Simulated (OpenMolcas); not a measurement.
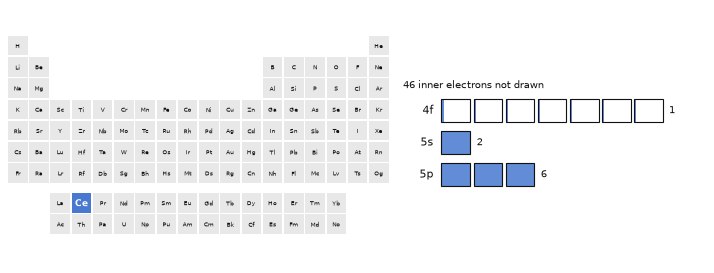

Figure 1. Left, the place of cerium in the periodic table; right, the outer shells of the leading configuration of the lowest level: a box for each of the 2l + 1 orbitals, shaded by the share of the shell that is filled, with the electron count at the right.

Multiconfigurational calculation for Ce³⁺

Ce³⁺, among 3 point charges of −1 e at 2.54 Å, trigonal planar (D3h), whose field is part of the energies. Computed at this level: state-averaged CASSCF, active space 1 electron in the shell 4f, basis ANO-RCC-VDZP, DKH2 scalar Hamiltonian, spin-orbit coupling by RASSI with atomic mean-field integrals (OpenMolcas).

### Input
```
&GATEWAY
Coord
1

Ce 0.0 0.0 0.0
Basis=ANO-RCC-VDZP
Group=NoSym
NoMove
AngMom=0.0 0.0 0.0
AMFI
XField
3 Angstrom 0
2.540000 0.000000 0.000000 -1.000000
-1.270000 2.199705 0.000000 -1.000000
-1.270000 -2.199705 0.000000 -1.000000
&SEWARD
&RASSCF
FileOrb=start.orb
Symmetry=1
Spin=2
nActEl=1 0 0
Inactive=27
Ras2=7
CIRoot=7 7 1
SDav=7
CIMx=300
Iter=120 100
PrWF=0.3
OrbListing=Nothing
MaxOrb=0
>>> COPY $Project.JobIph JOB001
&RASSI
NrOfJobIphs=1 7
1 2 3 4 5 6 7
IphNames
JOB001
EJob
SpinOrbit
DIPRint=1.0
SOCoupling=1000.0
Subsets=2
Property=9
'ANGMOM' 1 'ANGMOM' 2 'ANGMOM' 3 'MLTPL  1' 1 'MLTPL  1' 2 'MLTPL  1' 3
'AMFI' 1 'AMFI' 2 'AMFI' 3
SOProperty=3
'ANGMOM' 1 'ANGMOM' 2 'ANGMOM' 3
```

The file start.orb holds starting orbitals from an earlier step. A driver script formed the levels outside the program, from RASSI's spin-orbit matrix and the active-space energies, averaged over the components of each term or state.

Hardware: 1 thread of Intel Xeon (Sapphire Rapids), 16 GiB of memory available, shared host.

Run as:
```bash
OMP_NUM_THREADS=1 MOLCAS_MEM=2252 MOLCAS_PROJECT=a pymolcas a.inp > a.log  # once for each step of the input, in one work folder
```

### Log (extracts)
```
--- SEWARD ---
Basis set label: CE.ANO-RCC...7S6P4D2F1G.

      Electronic valence basis set:
      ------------------
      Associated Effective Charge  58.000000 au
      Associated Actual Charge     58.000000 au
      Nuclear Model: Point charge

      Shell  nPrim  nBasis  Cartesian Spherical Contaminant
         s      25       7        X
         p      22       6        X
         d      15       4                 X
         f      11       2                 X
         g       4       1                 X
                  Relativistic Douglas-Kroll-Hess integrals:
                    - DKH order of Hamiltonian: 2
                    - DKH order of Properties : 0
                  Atomic mean-field integrals
--- RASSCF ---
Wave function specifications:
      -----------------------------

      Number of closed shell electrons          54
      Number of electrons in active shells       1
      Max number of holes in RAS1 space          0
      Max nr of electrons in RAS3 space          0
      Number of inactive orbitals               27
      Number of active orbitals                  7
      Number of secondary orbitals              34
      Spin quantum number                      0.5
      State symmetry                             1
Orbital specifications:
      -----------------------

      Symmetry species                           1
                                                 a
      Frozen orbitals                            0
      Inactive orbitals                         27
      Active orbitals                            7
      RAS1 orbitals                              0
      RAS2 orbitals                              7
      RAS3 orbitals                              0
      Secondary orbitals                        34
      Deleted orbitals                           0
      Number of basis functions                 68
      Number of CSFs                             7
      Number of root(s) required                 7
      Iter CI   SX   CI       RASSCF       Energy    max ROT     max BLB   max BLB  Level Ln srch  Step   QN
          iter iter root      energy       change     param      element    value   shift minimum  type update
 Nr of preliminary CI iterations:   1
      Total energies have been shifted. Add                -8000.00 au
        1   1    7    0  -853.90287564    0.00E+00  -6.45E-02   25  37 1  1.04E-01*  0.55   0.00    SX    NO
        2   1    6    0  -853.92556935   -2.27E-02*  6.67E-03   25  37 1  2.76E-02*  0.63   0.00    SX    NO
        3   1    6    0  -853.92707045   -1.50E-03*  2.94E-03   26  38 1  1.21E-02*  0.63   0.00    SX    NO
        4   1    5    0  -853.92727801   -2.08E-04*  1.55E-03   26  38 1  4.76E-03*  0.63   0.00    SX    NO
        5   1    5    0  -853.92731752   -3.95E-05*  1.33E-03   25  47 1  2.24E-03*  0.63   1.86    LS   YES
        6   1    5    0  -853.92732828   -1.08E-05* -3.99E-04   25  47 1  6.60E-04*  0.63   1.01    QN   YES
        7   1    4    0  -853.92732944   -1.16E-06* -3.13E-04   26  43 1 -3.33E-04*  0.63   1.79    LS   YES
        8   1    4    0  -853.92732971   -2.78E-07*  8.43E-05   22  51 1  2.30E-04*  0.63   1.00    QN   YES
        9   1    4    0  -853.92732978   -6.58E-08* -2.95E-05   27  42 1 -4.60E-05   0.63   1.15    QN   YES
       10   1    3    0  -853.92732978   -5.20E-09  -8.87E-06   27  42 1 -1.10E-05   0.63   1.20    QN   YES
      Convergence after 10 iterations
       11   1    3    0  -853.92732978   -2.78E-10  -8.87E-06   27  31 1  3.97E-06   0.63   1.20    QN   YES
      Natural orbitals and occupation numbers for root  1
      sym 1:   1.000000   0.000000   0.000000   0.000000  -0.000000  -0.000000  -0.000000
      Natural orbitals and occupation numbers for root  2
      sym 1:   0.000000   0.000000   1.000000   0.000000  -0.000000   0.000000   0.000000
      Natural orbitals and occupation numbers for root  3
      sym 1:   0.000000  -0.000000   0.000000   0.000000   1.000000   0.000000  -0.000000
::    RASSCF root number  1 Total energy:  -8853.92978280
::    RASSCF root number  2 Total energy:  -8853.92924155
::    RASSCF root number  3 Total energy:  -8853.92924155
::    RASSCF root number  4 Total energy:  -8853.92771344
::    RASSCF root number  5 Total energy:  -8853.92771344
::    RASSCF root number  6 Total energy:  -8853.92389672
::    RASSCF root number  7 Total energy:  -8853.92371899
--- RASSI ---
SPIN-FREE ENERGIES:
  (Shifted by EMIN (a.u.) =      -8853.9297828005)

 SF State       Relative EMIN(au)   Rel lowest level(eV)    D:o, cm**(-1)      L_eff

     1             0.0000000000        0.0000000000              0.0000         3.0
     2             0.0005412488        0.0147281312            118.7904         3.0
     3             0.0005412488        0.0147281312            118.7904         3.0
     4             0.0020693630        0.0563102354            454.1727         3.0
     5             0.0020693630        0.0563102354            454.1727         3.0
     6             0.0058860794        0.1601683791           1291.8451         3.0
     7             0.0060638063        0.1650045764           1330.8517         3.0
     Dipole printing threshold changed to   1.00000000E+00

++ Dipole transition strengths (spin-free states):
   -----------------------------------------------
     for osc. strength at least  1.00000000E+00

  ( Max oscillator strength is only    6.0647663063427232E-007 )
--
Eigenvalues of complex Hamiltonian:
   -----------------------------------
  (Shifted by EMIN (a.u.) =      -8853.9297828005)

 SO State       Relative EMIN(au)   Rel lowest level(eV)    D:o, cm**(-1)     J-value

     1            -0.0060031222        0.0000000000              0.0000         2.5
     2            -0.0060031222        0.0000000000              0.0000         2.5
     3            -0.0047175320        0.0349826916            282.1544         2.1
     4            -0.0047175320        0.0349826916            282.1544         2.1
     5            -0.0011569865        0.1318700701           1063.6038         1.2
     6            -0.0011569865        0.1318700701           1063.6038         1.2
     7             0.0049638634        0.2984268815           2406.9751         3.5
     8             0.0049638634        0.2984268815           2406.9751         3.5
     9             0.0057535896        0.3199164251           2580.3000         3.2
    10             0.0057535896        0.3199164251           2580.3000         3.2
    11             0.0075843221        0.3697331958           2982.0993         2.6
    12             0.0075843221        0.3697331958           2982.0993         2.6
    13             0.0107469749        0.4557933625           3676.2214         1.4
    14             0.0107469749        0.4557933625           3676.2214         1.4
Weights of the five most important spin-orbit-free states for each spin-orbit state.

 SO State  Total energy (au)           Spin-free states, spin, and weights
 -------------------------------------------------------------------------------------------------------
    1        -0.006003       1 0.5  0.4526    2 0.5  0.2737    3 0.5  0.2737    4 0.5  0.0000    5 0.5  0.0000
    2        -0.006003       1 0.5  0.4526    2 0.5  0.2737    3 0.5  0.2737    4 0.5  0.0000    5 0.5  0.0000
    3        -0.004718       4 0.5  0.3266    5 0.5  0.3266    3 0.5  0.1734    2 0.5  0.1734    1 0.5  0.0000
    4        -0.004718       4 0.5  0.3266    5 0.5  0.3266    3 0.5  0.1734    2 0.5  0.1734    1 0.5  0.0000
    5        -0.001157       6 0.5  0.3704    7 0.5  0.3596    5 0.5  0.1350    4 0.5  0.1350    3 0.5  0.0000
    6        -0.001157       6 0.5  0.3704    7 0.5  0.3596    5 0.5  0.1350    4 0.5  0.1350    3 0.5  0.0000
    7         0.004964       1 0.5  0.5474    2 0.5  0.2263    3 0.5  0.2263    4 0.5  0.0000    5 0.5  0.0000
    8         0.004964       1 0.5  0.5474    2 0.5  0.2263    3 0.5  0.2263    4 0.5  0.0000    5 0.5  0.0000
    9         0.005754       3 0.5  0.3266    2 0.5  0.3266    4 0.5  0.1734    5 0.5  0.1734    1 0.5  0.0000
   10         0.005754       3 0.5  0.3266    2 0.5  0.3266    4 0.5  0.1734    5 0.5  0.1734    1 0.5  0.0000
   11         0.007584       5 0.5  0.3650    4 0.5  0.3650    6 0.5  0.1428    7 0.5  0.1273    3 0.5  0.0000
   12         0.007584       5 0.5  0.3650    4 0.5  0.3650    6 0.5  0.1428    7 0.5  0.1273    3 0.5  0.0000
```

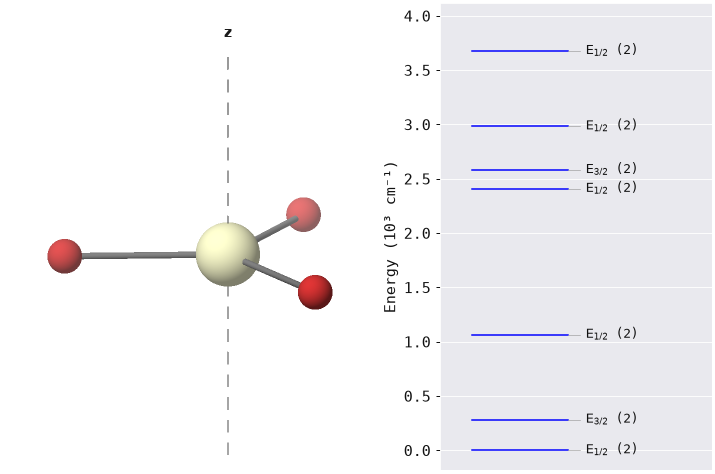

Figure 2. Ce³⁺ (4f) among 3 point charges of −1 e at 2.54 Å, arranged as: trigonal planar (D3h), with its levels. Labels give the representation in O, Td, D4 or D3 as the site allows (double group for half-integer spin) where it could be assigned and, in brackets, the degeneracy; spin-free states, where drawn, share the zero of the spin-orbit levels. The ground level is E₁/₂, a Kramers doublet, 100 % from states of spin multiplicity 2, effective J = 2.50, with |mJ| = 1/2 the largest share (100 %). Its principal g values are 0.90, 2.54 and 2.54, easy-plane. The next level lies at 282 cm⁻¹ (E₃/₂). The lowest J multiplet spreads over 1,060 cm⁻¹.

### Summary

```
                                 quantity                value
                                  outcome            converged
      energy of the lowest spin-free term  −8853.92978 hartree
    energy of the lowest spin-orbit level  −8853.93579 hartree
largest spread among components of a term             0.0 cm⁻¹
                                wall time                2.7 s
```

### Remarks

Limits: point charges have no covalency.
